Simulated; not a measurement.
K$_{2}$NiO$_{2}$: single-point calculation (part 1 of 2)

The run: single-point calculation of K$_{2}$NiO$_{2}$ (I4/mmm, 5 atoms in the cell). Method and program: DFT, PBE, plane waves, PAW, Ueff = 6.2 eV on Ni d, spin-polarised.

The structure derives from an entry of the Crystallography Open Database. Figures and captions count atoms from 1; the log counts them from 0 in places.

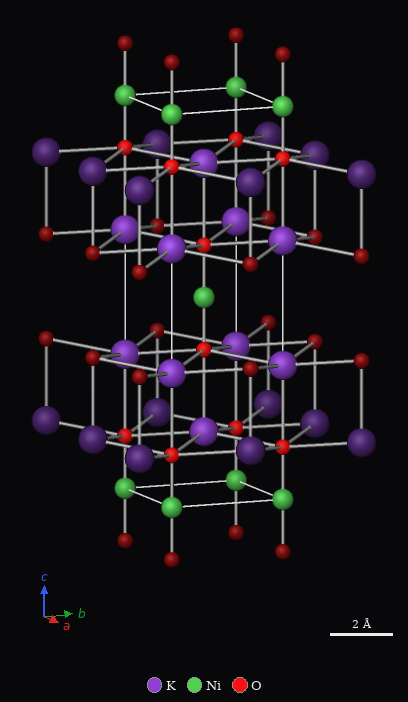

**Figure 1.** The structure (ball-and-stick view of the cell 2 times as large as that of the calculation, set on its symmetry axes, seen slightly off an axis; neighbours outside the cell are drawn fainter). An atom can appear more than once, as a periodic image.

Input:
```yaml
crystal:
  lattice:
    - [-1.96345587604, 1.96345587604, 6.504115692672]
    - [1.96345587604, -1.96345587604, 6.504115692672]
    - [1.96345587604, 1.96345587604, -6.504115692672]
  atoms:
    - { symbol: K, position: [0.6586180105086, 0.6586180105086, 1.383457859922e-33] }
    - { symbol: K, position: [0.3413819894914, 0.3413819894914, 9.537439503548e-34] }
    - { symbol: Ni, position: [-4.729197087308e-20, -4.729197087308e-20, 1.910063005567e-33], spin: 2.0 }
    - { symbol: O, position: [0.866977330798, 0.866977330798, -2.88112652791e-34] }
    - { symbol: O, position: [0.133022669202, 0.133022669202, -1.254840033285e-33] }
basis:
  ecutwfc: 420
  ecutrho_ratio: 4
  precision: f64
kpoints:
  mp_grid: { grid: [8, 8, 8] }
hamiltonian:
  xc: pbe
  hubbard: { sites: [{ species: Ni, l: d, u_eff: 6.2 }] }
scf:
  occupations: { method: gaussian, width: 0.05 }
  eigensolver: { kind: davidson }
output:
  forces: true
  stress: true
  write_density: true
  write_potential: true
  elf: true
  volumetric_format: npy
magnetization:
  spin_polarized: true
```

Hardware: 4 threads of Arm Neoverse V2, 24 GiB of memory available, shared host.

Command:
```bash
dft run input.yaml --threads 4 --pin off --max-ram 8192MiB --backend cpu --events-out ev --progress --plain --runs-dir out
```

Log:
```
basis.fft_grid_basis auto: the FFT boxes are laid along the combinations [[1, -1, 0], [0, 1, 0], [1, 0, 1]] of the cell's own vectors, 5.553, 7.072 and 3.927 Å long. The dense box has 40×48×27 points. Along the cell's own vectors, as sized, it would have 48×48×48, 2.13 times as many. Of the 16 symmetry operations that the crystal satisfies within crystal.symmetry.tolerance (time reversal apart; of a slab, those that keep its plane) the dense box along the cell's own vectors carries 16, and the one as laid loses 14 of those. basis.fft_grid_basis: typed keeps the cell's own vectors: state it where this run's energies or levels are differenced outside the engine with another run's, or held beside a run that keeps those vectors. Those combinations have planes normal to reciprocal vector 3, as the cell's own vectors have. Each planar average written beside output.write_density, output.write_potential has a row for each plane of the box: 27. The volumetric files lie along those combinations, not along the cell's own vectors: a cube or XSF file states them, and fields.json those of NumPy files.
K: projections on atomic orbitals take those of the free atom [Ne] 3s2 3p6 4s1, of charge +0.00 (hamiltonian.pseudopotentials.projection_atoms); the dataset's partial waves leave at most 2.3e-7 of an orbital's norm unspanned inside its sphere
Ni: projections on atomic orbitals take those of the free atom [Ne] 3s2 3p6 3d8 4s2, of charge +0.00 (hamiltonian.pseudopotentials.projection_atoms); the dataset's partial waves leave at most 1.6e-6 of an orbital's norm unspanned inside its sphere
O: projections on atomic orbitals take those of the free atom [He] 2s2 2p4, of charge +0.00 (hamiltonian.pseudopotentials.projection_atoms); the dataset's partial waves leave at most 1.9e-8 of an orbital's norm unspanned inside its sphere
Engine: dft, aarch64-unknown-linux-gnu
Pseudopotentials: kind: paw
Pseudopotential: K, paw, valence charge 9, recommended cutoff 420 eV (normal), K.paw
Pseudopotential: Ni, paw, valence charge 18, recommended cutoff 420 eV (normal), Ni.paw
Pseudopotential: O, paw, valence charge 6, recommended cutoff 420 eV (normal), O.paw
Functional definition: PBE
  parameter kappa = 0.804
  parameter beta = 0.06672455060314922
  exchange = pbe_x(kappa = kappa, mu = beta*pi^2/3)
  correlation = pbe_c(beta = beta)
davidson cushion auto → off  (block headroom 5 ≥ Hubbard manifold empty extent 1; pin scf.eigensolver.cushion to override)
Crystal: 5 atoms, lattice volume = 100.298 Å³
Basis set: ecut = 420 eV, 1929 PW (Γ), FFT grids on a1−a2, a2, a1+a3, exchange–correlation on 80×96×54 points (8 copies of the dense FFT grid, shifted against one another)
Bands: 30, of which v1, the nominal top of the filled ones, is band 24 counted from 1 (23 counted from 0)
Symmetry: 16 space group operations
Space group: I4/mmm (ITA 139), of the structure as read, at distance tolerance 4.6e-5 Å
Magnetic group: BNS 139.531 (UNI 1191), of the structure as read, at distance tolerance 4.6e-5 Å
k-points: 59 of 512
Non-local potential: K, projectors of the file, l = 0: 3, l = 1: 2, l = 2: 2
Non-local potential: Ni, projectors of the file, l = 0: 3, l = 1: 2, l = 2: 3, l = 3: 1
Non-local potential: O, projectors of the file, l = 0: 2, l = 1: 2, l = 2: 1
PAW form: soft (Blöchl's): semilocal exchange-correlation on the pseudo side does not see the compensation charge
PAW one-centre angular grid: K, 110 points (default); XC on 64 Gauss nodes
PAW one-centre angular grid: Ni, 590 points (default); XC on 64 Gauss nodes
PAW one-centre angular grid: O, 110 points (default); XC on 64 Gauss nodes
Initial density: superposition of atomic densities (chi_scale 0.1, normalization cell, long waves kept (reshape's long-wave potential 0.06 eV rms))
Starting moments: Σ|m| = 2 μB on 1 of 5 sites
Initial wavefunctions: pseudopotential atomic-orbital guess
Functional: x = pbe(κ = 0.804, μ = 0.2195149727645171), c = pbe(β = 0.06672455060314922)
iter 1 solved again at ethr=2.60e-2 eV; its pass at ethr=1.00e-1 eV (dr2=1.25e1 eV) is discarded
```

The run behind this (5 atoms in its input) took 53 s (wall time) on 4 threads of Arm Neoverse V2. The machine was shared, and the program was a development build.
